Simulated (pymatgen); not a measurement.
# Diffraction lines of SmCo₅

SmCo₅, hexagonal, space group P6/mmm (No. 191); a = 5.002 Å and c = 3.964 Å. The neutron powder pattern was calculated from the crystal structure from 10° to 80° for neutrons of 1.622 Å (kinematic theory, the nuclei alone scatter, the atoms at rest). Lines under 1 % of the strongest are left out. Each line is drawn as a peak 0.28° wide.

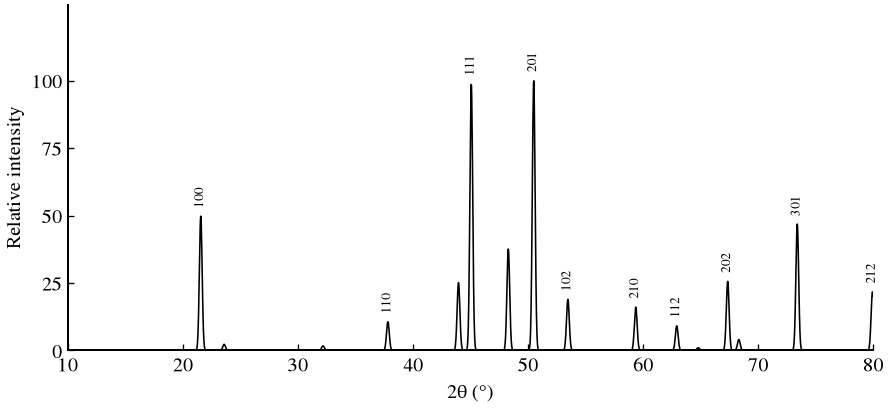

The highest line, (201), stands at 2θ = 50.52° (d = 1.901 Å). The next strongest, (111) at 45.09°, reaches 99 % of it. The first line, (100) at 21.58°, comes from the widest-spaced planes that reflect noticeably, 4.332 Å apart. (201) gathers 12 equivalent planes, which helps it to its height in a powder.

The nine strongest lines:

| 2θ (°) | d (Å) | hkl | planes | relative intensity |
| --- | --- | --- | --- | --- |
| 21.58 | 4.332 | 100 | 6 | 50 |
| 43.98 | 2.166 | 200 | 6 | 25 |
| 45.09 | 2.115 | 111 | 12 | 99 |
| 48.31 | 1.982 | 002 | 2 | 38 |
| 50.52 | 1.901 | 201 | 12 | 100 |
| 53.48 | 1.802 | 102 | 12 | 19 |
| 67.37 | 1.462 | 202 | 12 | 26 |
| 73.42 | 1.357 | 301 | 12 | 47 |
| 79.95 | 1.262 | 212 | 24 | 22 |

The run (pymatgen, neutron powder pattern, SmCo5) took 1.5 s on 1 thread of Arm Neoverse V1, shared host.
